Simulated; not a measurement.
# Formation energy of V_O in BaO

An O vacancy (V_O) in BaO (Fm3̄m), in a supercell of 54 atoms, by r²SCAN. Zero on the horizontal axis is the valence edge.

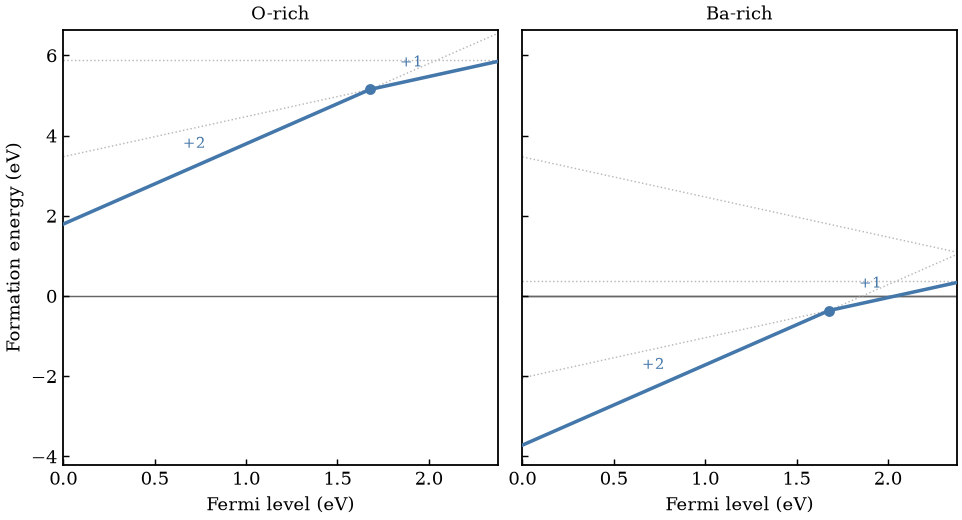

As the Fermi level rises through the gap, the lowest state goes +2 → +1. The transition level is ε(+2/+1) = 1.68 eV, counted from the valence edge. ε(+1/0) lies less than 0.2 eV outside the gap, too little to rule it out inside. Going from O-rich to Ba-rich conditions lowers all formation energies by 5.51 eV and leaves the transition levels where they are. Dotted lines continue the other charge states. Under Ba-rich conditions the energy falls below zero for some positions of the Fermi level, where the crystal would take up the defect by itself. Compounds other than the host aren't considered in these limits. Charge states from +2 to −1 were run. Charged states carry corrections for the periodic images and the potential's zero, of up to 0.09 eV. The gap is 2.38 eV in r²SCAN, as a rule still less than the measured one.

Values given without a source come from calculations.

Measured cost of this study's runs, whether or not they are used above, all on 4 threads of Intel Xeon Platinum 8559C (Emerald Rapids), shared host:

| run | level | formula | atoms | charge | k-mesh | cutoff | runs | wall time |
| --- | --- | --- | --- | --- | --- | --- | --- | --- |
| relaxation of atoms | r2SCAN, spin-polarised | Ba27O26 | 53 | -1 | 1×1×1 | 500 eV | 1 | 5 min |
| relaxation of atoms | r2SCAN | Ba27O26 | 53 | 0 | 1×1×1 | 500 eV | 1 | 2.8 min |
| relaxation of atoms | r2SCAN, spin-polarised | Ba27O26 | 53 | +1 | 1×1×1 | 500 eV | 1 | 3.1 min |
| relaxation of atoms | r2SCAN | Ba27O26 | 53 | +2 | 1×1×1 | 500 eV | 1 | 91 s |
| relaxation of atoms | r2SCAN, spin-polarised | Ba27O26 | 53 | 0 | 1×1×1 | 500 eV | 1 | 7.9 min |
| SCF and bands | r2SCAN | BaO | 2 | 0 | 3×3×3 | 500 eV | 1 | 1.4 s |
| SCF and fields at the nuclei, from a saved state | r2SCAN, spin-polarised | Ba27O26 | 53 | -1 | 2×2×2 | 500 eV | 1 | 4.4 min |
| SCF, from a saved state | r2SCAN | Ba27O26 | 53 | 0 | 2×2×2 | 500 eV | 4 | 2 to 2.2 min each |
| SCF and fields at the nuclei, from a saved state | r2SCAN, spin-polarised | Ba27O26 | 53 | +1 | 2×2×2 | 500 eV | 1 | 4 min |
| SCF, from a saved state | r2SCAN | Ba27O26 | 53 | +2 | 2×2×2 | 500 eV | 1 | 91 s |
| SCF and fields at the nuclei, from a saved state | r2SCAN, spin-polarised | Ba27O26 | 53 | 0 | 2×2×2 | 500 eV | 1 | 4.5 min |
| SCF and bands | r2SCAN | BaO | 2 | 0 | 6×6×6 | 500 eV | 1 | 1.6 s |
| place-levels (post-processing) | r2SCAN | Ba27O26 | 53 | 0 | – | – | 1 | 0.45 s |

Each time is that of one step. Some steps read the files of earlier runs, which need not all be listed here.
